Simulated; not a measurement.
## Doping BaZn (Pm-3m) with electrons and holes

Wanted: the effect of band filling on phonon scattering in BaZn (Pm-3m).

Calculated with an electronic-structure code; DFT PBEsol, scalar-relativistic, plane waves, PAW; PAW set soft_1.

### 1. Set-up

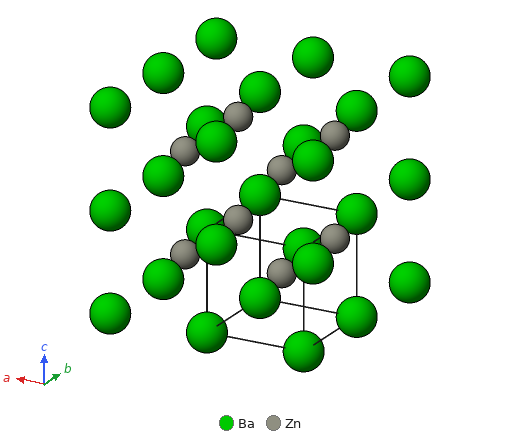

The cell as given, from a free direction (barium green, zinc grey). 2×2×2 cells are drawn. Some periodic images of atoms are drawn too.

As a file:

```cif
data_structure
_symmetry_space_group_name_H-M 'Pm-3m'
_symmetry_Int_Tables_number 221
_cell_length_a 4.0785
_cell_length_b 4.0785
_cell_length_c 4.0785
_cell_angle_alpha 90.000
_cell_angle_beta 90.000
_cell_angle_gamma 90.000
_cell_volume 67.84
loop_
_atom_site_label
_atom_site_type_symbol
_atom_site_symmetry_multiplicity
_atom_site_Wyckoff_symbol
_atom_site_fract_x
_atom_site_fract_y
_atom_site_fract_z
_atom_site_occupancy
Ba1 Ba 1 a 0.00000 0.00000 0.00000 1
Zn1 Zn 1 b 0.50000 0.50000 0.50000 1
```

### 2. Relaxing cell and atoms

Lattice constant and positions set the bands and the force constants, so the cell is relaxed first.

File input.yaml:

```yaml
crystal:
  lattice:
    - [4.07851334, 0.0, 0.0]
    - [0.0, 4.07851334, 0.0]
    - [0.0, 0.0, 4.07851334]
  atoms:
    - { symbol: Ba, position: [0.0, 0.0, 0.0] }
    - { symbol: Zn, position: [0.5, 0.5, 0.5] }
kpoints:
  mp_grid: { grid: [8, 8, 8] }
hamiltonian:
  xc: pbesol
  pseudopotentials: { kind: paw, paw: { folder: soft_1 }, xc_functional: pbe }
scf:
  occupations: { method: gaussian, width: 0.1 }
output:
  forces: true
  stress: true
  eigenvalues: true
  write_density: true
  write_potential: true
  elf: true
  volumetric_format: npy
relax:
  adjacent_minimum: "off"
  f_tol: 0.005
  max_steps: 80
  cell: { stress_tol: 0.05 }
```

The run is started by

```sh
$ dft run input.yaml --threads 4 --pin off --max-ram 12288MiB --backend cpu --events-out ev --progress --plain --runs-dir out
```

Numbers of over 12 decimals in the logs are rounded to 6 here.

Output:

```text
[the first part of the log is left out]
  E_xc         = -273.082216
  E_vxc        = -177.959717  (∫ρ·V_xc dr)
  E_paw        = -6967.986254  (= ΣΔE_a)
  E_vpaw       = -458.508970  (= ΣTr[D̂ρ^β])
  E_aug_tail   = -0.000259  (compensation charges beyond the density's cutoff)
  E_ewald      = -1599.053585
  E_core_change = 0.948793  (= ΣΔE_core)
  E_smearing   = -0.009762  (= −TS)
  E_closure    = -0.000000  (closes the sum)
  Σ components = -9143.929147   (vs F -9143.929147, Δ=0.00e0)
--- Forces (eV/Å), atoms counted from 1 ---
  atom   1  Ba     0.00000000     0.00000000    -0.00000000
  atom   2  Zn    -0.00000000    -0.00000000     0.00000000
  max |Σ_I F_I| component: 4.08e-30 eV/Å
--- Stress (GPa, compression-positive) ---
       -0.008454      -0.000000       0.000000
       -0.000000      -0.008454      -0.000000
        0.000000      -0.000000      -0.008454
  P = ⅓ Tr σ = -0.0085 GPa (-0.085 kbar)
--- Band table (eV; the first three rows and the last of 35) ---
  k-point 0: bands = ["-19.7228", "-4.6364", "-4.6364", "-4.6364", "1.3581", "1.3581", "1.4400", "1.4400", "1.4400", "2.9230", "8.8843", "8.8843", "12.1747", "12.1747", "12.1747"]
  k-point 1: bands = ["-19.7141", "-4.7684", "-4.6259", "-4.6259", "1.3613", "1.3749", "1.4409", "1.4409", "1.4410", "3.1471", "8.9051", "8.9564", "11.6514", "11.6514", "11.7074"]
  k-point 2: bands = ["-19.6929", "-5.0655", "-4.6004", "-4.6004", "1.3690", "1.4143", "1.4433", "1.4435", "1.4435", "3.7437", "8.3686", "9.1507", "10.8622", "10.8622", "11.8316"]
  k-point 34: bands = ["-19.5507", "-5.1643", "-5.1643", "-5.1643", "1.4509", "1.4509", "1.4509", "1.5104", "1.5104", "6.5573", "7.0243", "7.0243", "7.0243", "14.2911", "14.2911"]
--- Relaxed structure (4 steps of the walk, 4 accepted, 1 SCFs on fresh bases) ---
  F+E_penalty+E_count = -9143.92914665 eV   max|allowed force component| = 2.498e-30 eV/Å   (the final SCF, on the basis selected at the relaxed cell)
  cell:  # Å, volume = 63.2209 Å³
    - [3.983702, 0, 0]
    - [0, 3.983702, 0.0]
    - [0, 0.0, 3.983702]
  atoms:
    - { symbol: Ba, position: [0, 0, 0] }
    - { symbol: Zn, position: [0.5, 0.5, 0.5] }
```

It took 1.6 s on 4 threads of AMD EPYC 9B45 (Zen 5), shared host; peak memory 0.46 GiB.

The steps of the relaxation:

| step | energy less that of the first step (eV) | largest force component (eV/Å) | pressure (GPa) | volume (Å³) |
| --- | --- | --- | --- | --- |
| 1 | 0.0000 | 0.0000 | -1.43 | 67.84 |
| 2 | -0.0172 | 0.0000 | -0.75 | 65.42 |
| 3 | -0.0229 | 0.0000 | 0.11 | 62.92 |
| 4 | -0.0230 | 0.0000 | -0.01 | 63.22 |
| 5 | -0.0221 | 0.0000 | -0.01 | 63.22 |

The log counts 1 steps on a newly chosen plane-wave basis, not all of them marked here; energy and pressure can jump at such steps.

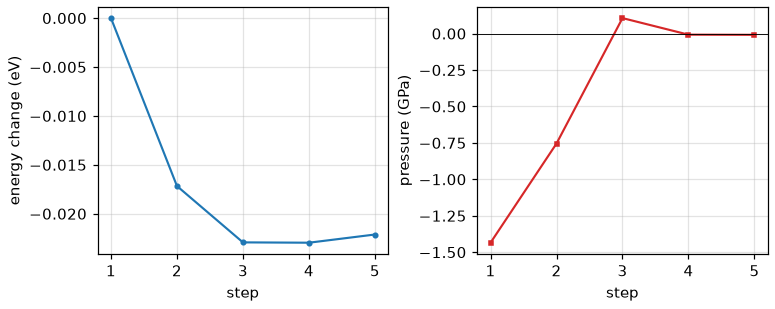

Energy and pressure along the relaxation.

| conventional cell, symmetrised | before | after | change |
| --- | --- | --- | --- |
| a (Å) | 4.079 | 3.984 | -2.3 % |
| b (Å) | 4.079 | 3.984 | -2.3 % |
| c (Å) | 4.079 | 3.984 | -2.3 % |
| volume (Å³/atom) | 33.92 | 31.61 | -6.8 % |

The relaxed structure:

```
Ba Zn
1.0
     3.98370    0.00000    0.00000
     0.00000    3.98370    0.00000
     0.00000    0.00000    3.98370
Ba Zn
1 1
Direct
  0.00000 0.00000 0.00000
  0.50000 0.50000 0.50000
```

Numbers from this step:

```
pressure          : -0.008454 GPa
volume per atom   : 31.61 Å³/atom
metallic on mesh  : yes
gap on the k-mesh : 0 eV
```

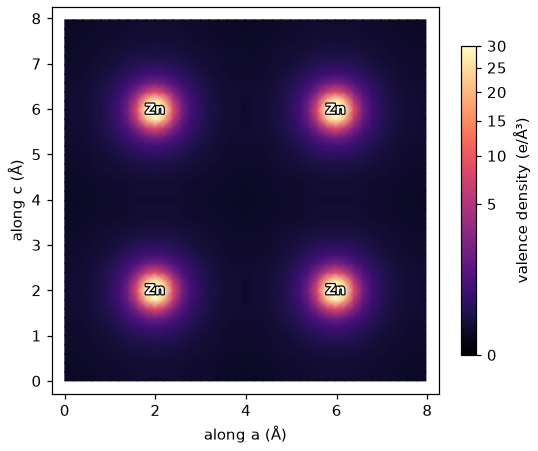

Valence density in the ac plane at fractional y = 0.500, with atoms of Zn within 0.2 Å of it. It is the smooth field of the valence electrons, not physical close to the nuclei. The colour scale is stretched toward low values.

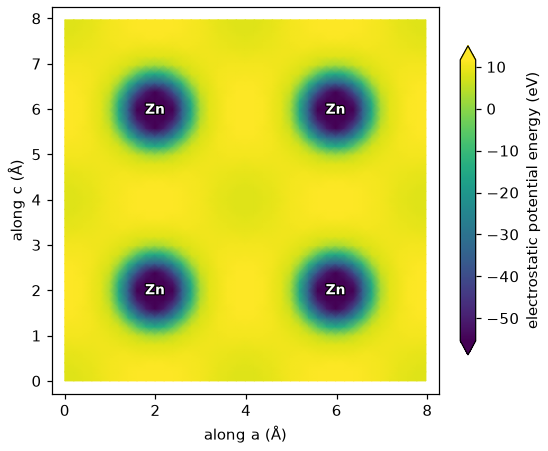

Electrostatic potential energy in the ac plane at fractional y = 0.500, with atoms of Zn within 0.2 Å of it. With pseudopotentials it is smooth inside the atoms' cores, unlike the true potential.

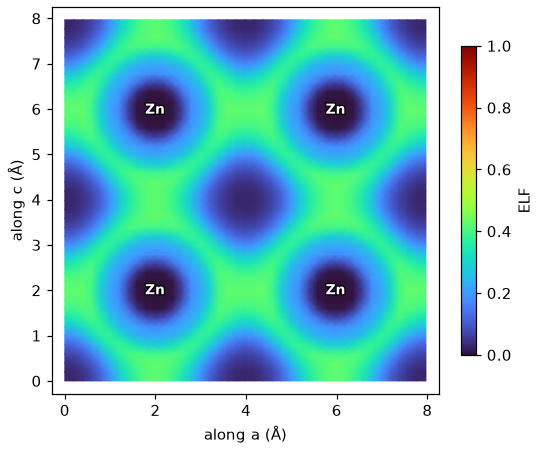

ELF in the ac plane at fractional y = 0.500, with atoms of Zn within 0.2 Å of it. It is the smooth field of the valence electrons, not physical close to the nuclei.

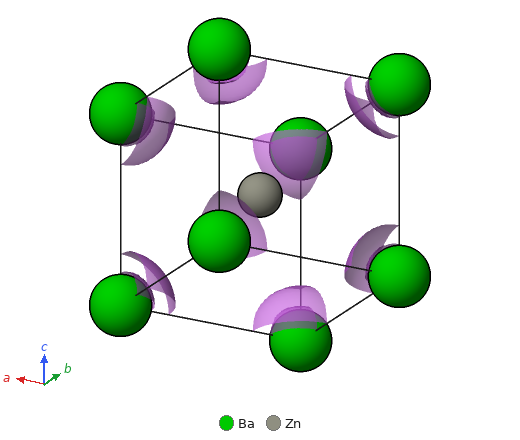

Surface of ELF = 0.79.

The largest force is now zero by symmetry and the largest stress component 0.0085 GPa, small enough for phonons.

### 3. Coupling and resistivity: q 2×2×2, k 6×6×6, scattering 8×8×8

Phonons, couplings and the Boltzmann equation in one run.

File input.yaml:

```yaml
crystal:
  lattice:
    - [3.9837018548, 0.0, 0.0]
    - [0.0, 3.9837018548, 0.0]
    - [0.0, 0.0, 3.9837018548]
  atoms:
    - { symbol: Ba, position: [0.0, 0.0, 0.0] }
    - { symbol: Zn, position: [0.5, 0.5, 0.5] }
kpoints:
  mp_grid: { grid: [6, 6, 6] }
hamiltonian:
  xc: pbesol
  pseudopotentials: { kind: paw, paw: { folder: soft_1 }, xc_functional: pbe }
scf:
  occupations: { method: methfessel_paxton, width: 0.2 }
output:
  eigenvalues: true
phonons:
  method: dfpt
  qmesh: [2, 2, 2]
  temperatures: { t_max: 1000, t_step: 50 }
  qpath:
    path:
      - [[0.0, 0.0, 0.0], [0.0, 0.5, 0.0], [0.5, 0.5, 0.0], [0.0, 0.0, 0.0], [0.5, 0.5, 0.5], [0.0, 0.5, 0.0]]
      - [[0.5, 0.5, 0.5], [0.5, 0.5, 0.0]]
    npoints: 10
  electrical_resistivity:
    mesh: [8, 8, 8]
    temperatures: [20.0, 50.0, 77.0, 100.0, 150.0, 200.0, 300.0, 400.0, 600.0, 800.0]
```

Output:

```text
[...]
Crystal: 2 atoms, lattice volume = 63.221 Å³
Basis set: ecut = 420 eV, 1237 PW (Γ), exchange–correlation on 54×54×54 points (8 copies of the dense FFT grid, shifted against one another)
Bands: 15, of which v1, the nominal top of the filled ones, is band 11 counted from 1 (10 counted from 0)
Symmetry: 48 space group operations
k-points: 20 of 216
[...]
SCF iter   1: F=—  HF=-9145.377888 eV  |F-HF|=—  |Δ(HF+E_count)|=         —  Δρ=1.02e-1  dr2=5.98e0  ethr=3.10e-3  ⟨swp⟩=7.2  Hψ=2032  notcnv=0
[...]
SCF iter  11: F=-9143.940167 eV  HF=-9143.940167 eV  |F-HF|=3.64e-12  |Δ(HF+E_count)|=  5.64e-11  S|Δr|=    0.00e0  Δρ=4.78e-8  dr2=1.45e-12  ethr=1.00e-12  ⟨swp⟩=5.5  Hψ=1731  notcnv=0
the search or the solves at the SCF's close seem to have found levels that the self-consistency loop had missed (the run counts 1). By its estimate they hold under 1e-12 electrons; where the run keeps them, the occupations were computed again with them
SCF 1 converged in 11 iterations: F = -9143.940167 eV  dr2 = 1.45e-12
[...]
iter 1 solved again at ethr=6.55e-6 eV; its pass at ethr=3.10e-3 eV (dr2=1.44e-3 eV) is discarded
SCF iter   1: F=—  HF=-9143.940167 eV  |F-HF|=—  |Δ(HF+E_count)|=         —  Δρ=8.69e-6  dr2=3.35e-8  ethr=6.55e-6  ⟨swp⟩=2.4  Hψ=2576  notcnv=0
eigensolver tolerance schedule: the retry pair's looser diagonalisation over-reported the residual by 43096.06 of it (diagonalisation noise at an unbounded share of the residual, at the tolerance the schedule requests for it); recorded, not acted on — ethr = c·dr2/N_el stays at c = 1.0e-1
[...]
SCF iter   2: F=—  HF=-9143.940167 eV  |F-HF|=—  |Δ(HF+E_count)|=   3.30e-7  S|Δr|=    0.00e0  Δρ=9.92e-6  dr2=3.32e-8  ethr=1.52e-10  ⟨swp⟩=3.1  Hψ=726  notcnv=0
[...]
SCF iter  10: F=-9143.940167 eV  HF=-9143.940167 eV  |F-HF|=0.00e0  |Δ(HF+E_count)|=  5.46e-12  S|Δr|=    0.00e0  Δρ=3.05e-9  dr2=6.69e-15  ethr=1.00e-12  ⟨swp⟩=2.4  Hψ=640  notcnv=0
SCF 2 converged in 10 iterations: F = -9143.940167 eV  dr2 = 6.69e-15
phonons: the bands overlap, so this run is a metal and interpolates without the dipole-dipole term. If the crystal is really an insulator or semiconductor, its LO-TO splitting is missing
NSCF: frozen V_eff on 20 k-points
WARN: eigensolver did not converge in 2 slots of this pass, the one above among them; of largest residual over every band (k=3): 1 band(s) unlocked (lowest unlocked band 14, counted from 0; max residual 5.06e-5 eV among the unlocked bands, 5.06e-5 eV over every band); of lowest unlocked band (k=3): band 14
[...]
DFPT response loops at q = (0, 0, 0) (fractional): preconditioner auto → Kerker (q_TF=auto, 2.288 Å⁻¹) (partly filled bands, converged f_vac=0.000); β = 1.00, the filter's whole step (`scf.mixing.beta` (0.50) is not read by the response loops under this deck's `scf.mixing.preconditioner`; to damp them name `kerker` or `kerker_dos`, under which they read `scf.mixing.beta`, and type it under 1.00, their step now; both keys bind the ground state too); Broyden in place of MSR1
[...]
SCF iter   1: F=—  HF=-9145.377888 eV  |F-HF|=—  |Δ(HF+E_count)|=         —  Δρ=1.02e-1  dr2=5.98e0  ethr=3.10e-3  ⟨swp⟩=7.2  Hψ=2032  notcnv=0
[...]
SCF iter  11: F=-9143.940167 eV  HF=-9143.940167 eV  |F-HF|=3.64e-12  |Δ(HF+E_count)|=  5.64e-11  S|Δr|=    0.00e0  Δρ=4.83e-8  dr2=1.48e-12  ethr=1.00e-12  ⟨swp⟩=1.9  Hψ=943  notcnv=0
SCF 3 converged in 11 iterations: F = -9143.940167 eV  dr2 = 1.48e-12
[...]
SCF converged after 11 iterations
Stability not checked: this state was not tested for a lower state beside it, because cold or Methfessel-Paxton smearing, or corrected tetrahedra, fill the levels in a way that the test cannot read (fill_not_monotonic; see scf.lower_state_search)
Free energy (F): -9143.940167 eV
[...]
Internal energy: -9143.947042 eV  (E = F + TS)
E sigma→0 (E₀):  -9143.941886 eV
Entropy (-TS):   0.006874 eV (3.437 meV/atom)
Fermi energy:    8.338037 eV
[...]
--- Band table (eV; the first three rows and the last of 20) ---
  k-point 0: bands = [... 7 lower, 1.4334, 1.4334, 2.9182, 8.8791, 8.8791, 12.1719, 12.1719, 12.1719]
  k-point 1: bands = [... 7 lower, 1.4351, 1.4351, 3.3068, 8.8272, 9.0049, 11.3780, 11.3780, 11.5857]
  k-point 2: bands = [... 7 lower, 1.4391, 1.4391, 4.2726, 7.6211, 9.3056, 10.4487, 10.4487, 12.6240]
  k-point 19: bands = [... 7 lower, 1.5038, 1.5038, 6.5516, 7.0224, 7.0224, 7.0224, 14.2852, 14.2852]
--- Phonons (Γ-DFPT): 2 representative perturbations + reference (Σ response iterations 8) ---
  ASR residual: 1.653e-5 → 0.000e0 eV/Å²; symmetrization residual: 9.931e-8 eV/Å²
  ASR residual per site (eV/Å²): 1.65e-5 1.15e-5
  Γ frequencies (cm⁻¹): 0.00 0.00 0.00 103.76 103.76 103.76
--- Phonons (arbitrary-q DFPT): 4 irreducible q on the 2×2×2 mesh ---
  q = [0.0000, 0.0000, 0.0000] (star 1, of the zone-centre solve; hermiticity 1.13e-7, symmetrization 6.88e-12): -0.00 -0.00 -0.00 103.76 103.76 103.76
  q = [0.0000, 0.0000, -0.5000] (star 3, 4 solved perturbations in 208 linear systems a pass and spin channel, the states on 64 of 216 k-point pairs; hermiticity 1.05e-13, symmetrization 8.69e-13): 63.20 63.20 78.76 91.86 93.53 93.53
[...]
q = [-0.5000, -0.5000, -0.5000] (star 1, 2 solved perturbations on 40 of 216 k-point pairs; hermiticity 1.57e-13, symmetrization 3.32e-12): 79.69 79.69 79.69 89.42 89.42 89.42
  sum rule: each row above includes the acoustic sum rule's correction from the zone centre's row sums; it moved no ω² by more than (0.22 cm⁻¹)²
  mesh force constants: q→R imaginary residual 1.51e-17; ASR residual 1.653e-5 → 0.000e0 eV/Å²; symmetrization residual 2.665e-15 eV/Å²
  interpolated dispersion: 62 rows × 6 modes
  density of states and harmonic sums: on the 16×16×16 q-mesh, interpolated from the force constants of a 2×2×2 supercell (no non-analytic term)
  largest difference from the sums on the solved wave vectors: F 8.75e-2 eV, S 1.20e-4 and C_V 3.23e-5 eV/K
  zero-point energy: 0.027827 eV/cell   skipped modes (ω ≤ 0): 3   left out of the sums: 1.22e-4 of the cell's modes: C_V's classical limit lies that fraction below 3 k_B per atom; for a crystal, a wire or a layer, F and S can be off by more, and a phonons.interpolated_qmesh denser along its periods is the remedy for the sampling
--- Electrical resistivity: potentials and phonons of a 2×2×2 supercell ---
  scattering by harmonic phonons alone, with no dipole-dipole term; scattering by other electrons, impurities, surfaces and spin disorder is left out, and so is spin–orbit coupling
  the resistivity is that of a variational response, whose dependence on the energy is improved iteratively
  at the Fermi level of each mesh (of a tensor a third of its trace):
           mesh   spin    states/(eV spin)  plasma energy (eV)         λ      λ_tr    ħω_log (meV)
          8×8×8                     0.7372              4.9639    0.5227    0.5150           8.808
          4×4×4                     0.8028              4.7694    0.5786    0.6266           9.161
  resistivity on the deck's mesh, µΩ·cm:
     T (K)       trace/3  mesh converged            xx            yy            zz    lowest order   relaxation time
     20.00     2.0011e-1              no     2.0011e-1     2.0011e-1     2.0011e-1       2.9094e-1         2.2139e-1
     50.00      2.6371e0              no      2.6371e0      2.6371e0      2.6371e0        2.8487e0          2.8107e0
     77.00      5.2993e0              no      5.2993e0      5.2993e0      5.2993e0        5.4553e0          5.6113e0
    100.00      7.4520e0              no      7.4520e0      7.4520e0      7.4520e0        7.5933e0          7.8749e0
    150.00      1.1907e1              no      1.1907e1      1.1907e1      1.1907e1        1.2070e1          1.2562e1
    200.00      1.6222e1              no      1.6222e1      1.6222e1      1.6222e1        1.6433e1          1.7105e1
    300.00      2.4714e1              no      2.4714e1      2.4714e1      2.4714e1        2.5045e1          2.6048e1
    400.00      3.3164e1              no      3.3164e1      3.3164e1      3.3164e1        3.3639e1          3.4946e1
    600.00      5.0167e1              no      5.0167e1      5.0167e1      5.0167e1        5.1010e1          5.2832e1
    800.00      6.7420e1              no      6.7420e1      6.7420e1      6.7419e1        6.8732e1          7.0954e1
  mean free path at 20 K (of a tensor a third of its trace): 826 nm by what each carries, 651 by the Fermi surface alone
  Hall coefficient in a weak field at 20 K (a third of the trace): -2.040e-10 m³/C (how far it moves between the two finest meshes is not known); by each state's relaxation time: -2.055e-10 m³/C; by a constant relaxation time: 5.183e-12 m³/C
[...]
the resistivity times a path that all electrons share, by the Fermi surface of the deck's mesh alone (a third of the trace): 1.303e-15 Ω·m²
  not converged in the mesh (λ; λ_tr; the resistivity at 20 K by 8.82 %; the resistivity at 50 K by 25.55 %; the resistivity at 77 K by 28.21 %; the resistivity at 100 K by 28.74 %; the resistivity at 150 K by 28.96 %; the resistivity at 200 K by 28.85 %; the resistivity at 300 K by 28.31 %; the resistivity at 400 K by 27.67 %; the resistivity at 600 K by 26.55 %; the resistivity at 800 K by 25.80 %): between neighbo [...]
  vibrations of 8 cells: unjudged by the run; compare a larger repeat
  the changes of the potential over all sites missed a rigid shift's by 0.00 % (the site terms' by 0.08 %)
  between the force constants' wavevectors the phonons are obtained by Fourier interpolation alone: along a vector of fewer than three repeats the shortest translation of the supercell is 7.967 Å, and under 8.625 Å the phonon self-energy is left out by default: enlarge phonons.supercell (under dfpt, phonons.qmesh)
```

Run time: 13 s. Hardware: 4 threads; peak memory 0.82 GiB; 44 s of CPU time.

Numbers from this step:

```
zero point energy                                                              : 0.02783 eV/cell
share of imaginary modes in the plain interpolation between solved wavevectors : 0
highest frequency, solved or plainly interpolated                              : 104 cm⁻¹
Debye temperature (second moment)                                              : 144 K
resistivity at 300 K                                                           : 24.71 μΩ cm
coupling constant λ                                                            : 0.5227
density of states at the Fermi level                                           : 0.7372 states/eV a spin and cell
log mean phonon energy ħω_log                                                  : 8.808 meV
transport coupling constant λ_tr                                               : 0.515, 0.515, 0.515 (xx, yy, zz)
Drude plasma energy                                                            : 4.964, 4.964, 4.964 eV (xx, yy, zz)
resistivity times mean free path                                               : 13.03, 13.03, 13.03 × 10⁻¹⁶ Ω m² (xx, yy, zz)
second-moment phonon energy ħω₂                                                : 9.55 meV, from the broadened α²F curve
coupling λ by branch                                                           : 0.102, 0.0838, 0.0814, 0.0805, 0.0724, 0.102 (branches by rank of frequency)
```

Solved on the 2×2×2 mesh alone; all other wavevectors are interpolated. Phonon branches along the path, in cm⁻¹:

| point | branch 1 | branch 2 | branch 3 | branch 4 | branch 5 | branch 6 |
| --- | --- | --- | --- | --- | --- | --- |
| Γ | 0 | 0 | 0 | 104 | 104 | 104 |
| X | 63 | 63 | 79 | 92 | 94 | 94 |
| M | 37 | 37 | 49 | 90 | 95 | 95 |
| Γ | 0 | 0 | 0 | 104 | 104 | 104 |
| R | 80 | 80 | 80 | 89 | 89 | 89 |
| X | 63 | 63 | 79 | 92 | 94 | 94 |
| jump to R | 80 | 80 | 80 | 89 | 89 | 89 |
| M | 37 | 37 | 49 | 90 | 95 | 95 |

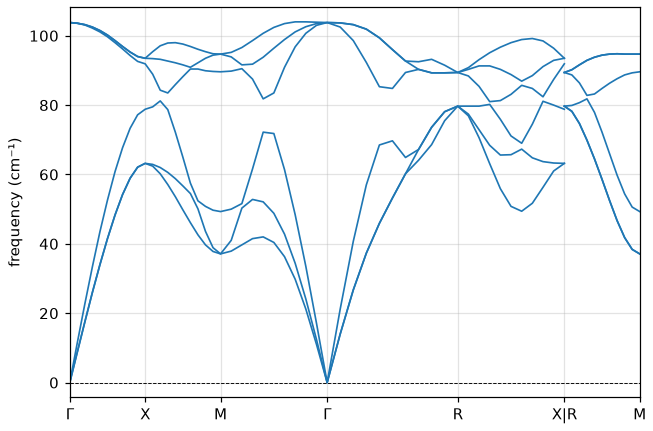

Phonon branches along the path.

The Eliashberg function α²F has structure finer than the step of the table below, so its rows give means over 0.5 meV, whole bins alone (the curve runs from 0.05 to 12.8 meV). Peaks (meV: height): α²F 8.82: 0.287, 10.43: 0.668, 11.44: 1.00, 12.24: 0.905; α²F tr 8.82: 0.292, 10.43: 0.687, 11.44: 1.11, 12.24: 0.985.

Table of Eliashberg function α²F by phonon energy; means over each step:

| phonon energy (meV) | α²F | α²F tr |
| --- | --- | --- |
| 1.5 | 9.7e-5 | 4.8e-5 |
| 2.0 | 3.2e-4 | 1.8e-4 |
| 2.5 | 8.0e-4 | 4.2e-4 |
| 3.0 | 0.00298 | 0.00164 |
| 3.5 | 0.00521 | 0.00323 |
| 4.0 | 0.00855 | 0.00584 |
| 4.5 | 0.0148 | 0.0111 |
| 5.0 | 0.0605 | 0.0426 |
| 5.5 | 0.168 | 0.134 |
| 6.0 | 0.225 | 0.206 |
| 6.5 | 0.222 | 0.201 |
| 7.0 | 0.232 | 0.212 |
| 7.5 | 0.229 | 0.216 |
| 8.0 | 0.177 | 0.174 |
| 8.5 | 0.236 | 0.234 |
| 9.0 | 0.180 | 0.186 |
| 9.5 | 0.0793 | 0.0827 |
| 10.0 | 0.0390 | 0.0413 |
| 10.5 | 0.507 | 0.514 |
| 11.0 | 0.391 | 0.406 |
| 11.5 | 0.697 | 0.799 |
| 12.0 | 0.806 | 0.878 |
| 12.5 | 0.488 | 0.479 |

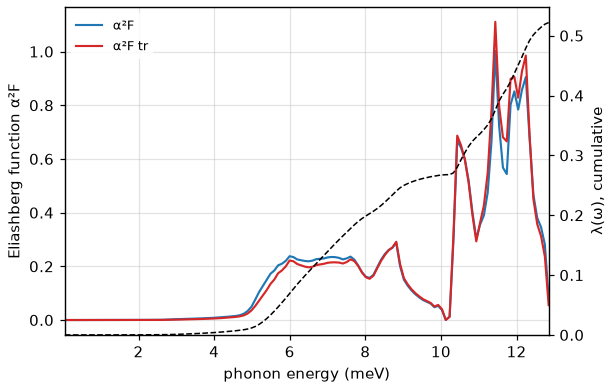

Eliashberg function α²F, plotted against phonon energy. The dashed line is the running λ.

(Part 1 of 4 ends here.)

[Logs are printed without paths, hosts, clocks, repeated set-up lines and the standing remarks that a program may print on its own settings, such as how far it seeks lower states.]

[Hosts, paths, dates, database ids (printed as entryN), source tags and the programs' standing remarks are cut or masked in the printed files.]
